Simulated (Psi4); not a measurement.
# C4H8 (isobutene): M06-2X/6-31G(d) (spherical functions)

What is the vertical singlet–triplet gap of C4H8 (isobutene) at M06-2X/6-31G* (spherical functions)? 

Program for the calculation: Psi4 1.11.

1 further run of the same task is left out (set aside as unsound or not needed).

**The experiment to reproduce.**

NIST CCCBDB quotes, for the gas: dipole moment 0.5 D.

The runs below are set against these values where they give the same quantity.

### 1 The system as given

The species is C4H8 (12 atoms), meant as a singlet with charge 0. SMILES: `C=C(C)C`. The coordinates come from a PBE0-D4/def2-TZVP relaxation.

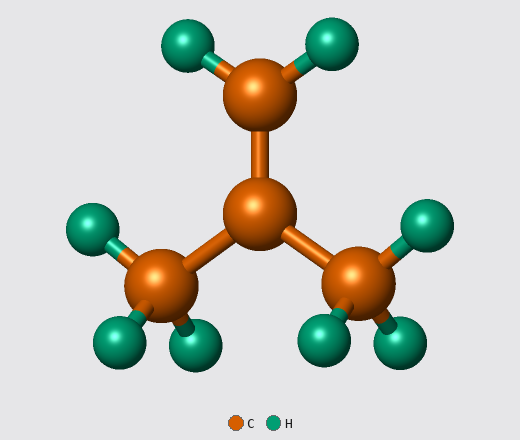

The structure, seen from a chosen angle (carbon orange, hydrogen teal).

### 2 Energy and gradient at M06-2X/6-31G(d) (spherical functions)

The input, input.dat:

```
memory 1600 mb

molecule molecule1 {
  0 1
  C     -1.08492956     2.66731063    -0.47411339
  C     -0.15138596     0.37169023    -0.06610262
  C      0.10007990    -0.71010239     2.53297000
  C      0.71639517    -1.29650330    -2.17626530
  H     -1.25757494     3.43011748    -2.36850714
  H     -1.70850139     3.85838611     1.07279752
  H     -0.97636480    -2.46970197     2.70289417
  H     -0.56538716     0.60148093     3.97656958
  H      2.07233036    -1.18619999     2.94217130
  H     -0.33701376    -3.07811819    -2.18406987
  H      0.48055735    -0.39340318    -4.01362711
  H      2.71183258    -1.79497526    -1.94471715
  units au
  symmetry c1
}

set globals {
  basis                6-31G*
  puream               true
  e_convergence        1e-09
  d_convergence        1e-08
  scf_type             pk
  dft_radial_points    99
  dft_spherical_points 590
}

energy_value, wavefunction = gradient('m06-2x', return_wfn=True)
```

Command:

```bash
$ psi4 -n 1 input.dat output.dat
```

output.dat:

```text
[...]
  Running in c1 symmetry.
[...]
  Nuclear repulsion =  120.176034527962145
[...]
  Multiplicity = 1
[...]
  Nalpha       = 16
  Nbeta        = 16
[...]
    Number of basis functions: 72
[...]
   @RKS iter   1:  -156.90261482247226   -4.22568e-01   8.85762e-03 DIIS/ADIIS
[...]
   @RKS iter  11:  -157.13160819935200   -5.96856e-13   2.81118e-09 DIIS
[...]
    Orbital Energies [Eh]
    ---------------------
    Doubly Occupied:
       1A    -10.545005     2A    -10.528116     3A    -10.528080
       4A    -10.518809     5A     -0.904196     6A     -0.781426
       7A     -0.765240     8A     -0.595214     9A     -0.519062
      10A     -0.508737    11A     -0.497598    12A     -0.446353
      13A     -0.430171    14A     -0.420484    15A     -0.393080
      16A     -0.295224
[...]
  @RKS Final Energy:  -157.13160819935200
   => Energetics <=
    Nuclear Repulsion Energy =            120.1760345279621447
    One-Electron Energy =                -447.5050018065956010
    Two-Electron Energy =                 182.0767948162767880
    DFT Exchange-Correlation Energy =     -11.8794357369953190
    Empirical Dispersion Energy =           0.0000000000000000
    VV10 Nonlocal Energy =                  0.0000000000000000
    Total Energy =                       -157.1316081993520015
[...]
 Multipole Moments:
 ------------------------------------------------------------------------------------
     Multipole            Electronic (a.u.)      Nuclear  (a.u.)        Total (a.u.)
 ------------------------------------------------------------------------------------
 L = 1.  Multiply by 2.5417464519 to convert [e a0] to [Debye]
 Dipole X            :         -0.4636152            0.5349890            0.0713738
 Dipole Y            :          1.1397042           -1.3155160           -0.1758118
 Dipole Z            :         -0.2026041            0.2338355            0.0312313
 Magnitude           :                                                    0.1923003
[...]
  -Total Gradient:
     Atom            X                  Y                   Z
    ------   -----------------  -----------------  -----------------
       1        0.001136600741    -0.002637847329     0.000476403899
       2        0.000672527524    -0.001755195023     0.000306803070
       3       -0.000634046406     0.002207913367    -0.003644689593
       4       -0.001472316769     0.003000461779     0.002721750270
       5        0.000213366874    -0.000723368023     0.001000017283
       6        0.000424971634    -0.000939090345    -0.000707305592
       7        0.000728775628     0.000890558577    -0.000193031900
       8        0.000414893902    -0.000781569165    -0.001098054493
       9       -0.001104240376     0.000112877441    -0.000331747780
      10        0.000681266837     0.000926228676     0.000149816655
      11        0.000098443125    -0.000480085029     0.001319217209
      12       -0.001150689853     0.000156515317     0.000004866608
[...]
```

Run time: 50 s. Hardware: 1 thread of Intel Xeon Platinum 8375C at 2.90GHz (Ice Lake), shared host; peak memory 1.1 GiB.

### 3 The triplet, same level

The input, job.dat:

```
memory 1600 MB

molecule system {
  0 3
  C     -0.574120     1.411480    -0.250890
  C     -0.080110     0.196690    -0.034980
  C      0.052960    -0.375770     1.340390
  C      0.379100    -0.686080    -1.151630
  H     -0.665480     1.815140    -1.253360
  H     -0.904100     2.041770     0.567700
  H     -0.516670    -1.306910     1.430310
  H     -0.299190     0.318290     2.104310
  H      1.096630    -0.627710     1.556930
  H     -0.178340    -1.628870    -1.155760
  H      0.254300    -0.208180    -2.123920
  H      1.435040    -0.949860    -1.029100
  symmetry c1
}

set globals {
  basis 6-31G*
  reference uks
  puream true
  e_convergence 1e-09
  d_convergence 1e-08
  scf_type pk
  dft_radial_points 99
  dft_spherical_points 590
  maxiter 100
}

result, w = gradient("m06-2x", return_wfn=True)
oeprop(w, "MAYER_INDICES", "QUADRUPOLE", "WIBERG_LOWDIN_INDICES")
```

Command:

```bash
$ psi4 job.dat job.out -n 1
```

job.out, cut to the lines that bear on the results:

```text
[...]
  Running in c1 symmetry.
[...]
  Nuclear repulsion =  120.176034512544092
[...]
  Multiplicity = 3
[...]
  Nalpha       = 17
  Nbeta        = 15
[...]
    Number of basis functions: 72
[...]
   @UKS iter   1:  -156.72175735562121   -2.41711e-01   8.77494e-03 ADIIS/DIIS
[...]
   @UKS iter  12:  -156.96077396112850   -9.66338e-13   3.33761e-09 DIIS
[...]
   @S^2 Observed:                2.008522341E+00
[...]
  @UKS Final Energy:  -156.96077396112850
   => Energetics <=
    Nuclear Repulsion Energy =            120.1760345125440921
    One-Electron Energy =                -447.2856609569321336
    Two-Electron Energy =                 182.0345876216168222
    DFT Exchange-Correlation Energy =     -11.8857351383573047
    Empirical Dispersion Energy =           0.0000000000000000
    VV10 Nonlocal Energy =                  0.0000000000000000
    Total Energy =                       -156.9607739611284956
[...]
  -Total Gradient:
     Atom            X                  Y                   Z
    ------   -----------------  -----------------  -----------------
       1        0.075537135424    -0.185812938876     0.033021115373
       2       -0.076930494208     0.189209902583    -0.033627079248
       3        0.001607275682    -0.005713094989     0.010058507153
       4        0.003939460051    -0.007907730758    -0.007635160318
       5        0.000971608144    -0.001931296288    -0.002008910256
       6        0.000378628769    -0.001352189596     0.002596628101
       7        0.001734035694     0.004413317262    -0.002949078398
       8        0.000442438845    -0.000616717389    -0.002328455704
       9       -0.003944295969     0.002020354442    -0.003398535849
      10        0.001064575588     0.005043372346     0.002140673852
      11       -0.000181994223    -0.000022748547     0.002439001900
      12       -0.004611418124     0.002653542853     0.001694208551
[...]
```

It took 80 s on 1 thread of Intel Xeon Platinum 8375C at 2.90GHz (Ice Lake), shared host; peak memory 1.1 GiB.

### 4 What came out

Level: M06-2X/6-31G* (spherical functions).

```
                                        quantity          value
                           singlet: total energy  -157.13161 Eh
                          singlet: dipole moment         0.49 D
                            singlet: HOMO energy       -8.03 eV
                            singlet: LUMO energy        2.03 eV
                          singlet: HOMO–LUMO gap       10.06 eV
               singlet: largest force on an atom     0.222 eV/Å
                           triplet: total energy  -156.96077 Eh
                          triplet: dipole moment         0.15 D
     triplet: HOMO energy (highest over α and β)       -3.37 eV
      triplet: LUMO energy (lowest over α and β)       -2.10 eV
                                   triplet: ⟨S²⟩          2.009
               triplet: largest force on an atom    10.644 eV/Å
vertical energy of the triplet above the singlet       4.649 eV
```

What this shows: At this shape the triplet lies 4.65 eV (107 kcal/mol) above the singlet. At M06-2X/6-31G*: Experiment gives 0.50 D for the dipole moment (NIST CCCBDB), so the computed value is 0.01 D (2.2 %) too low.
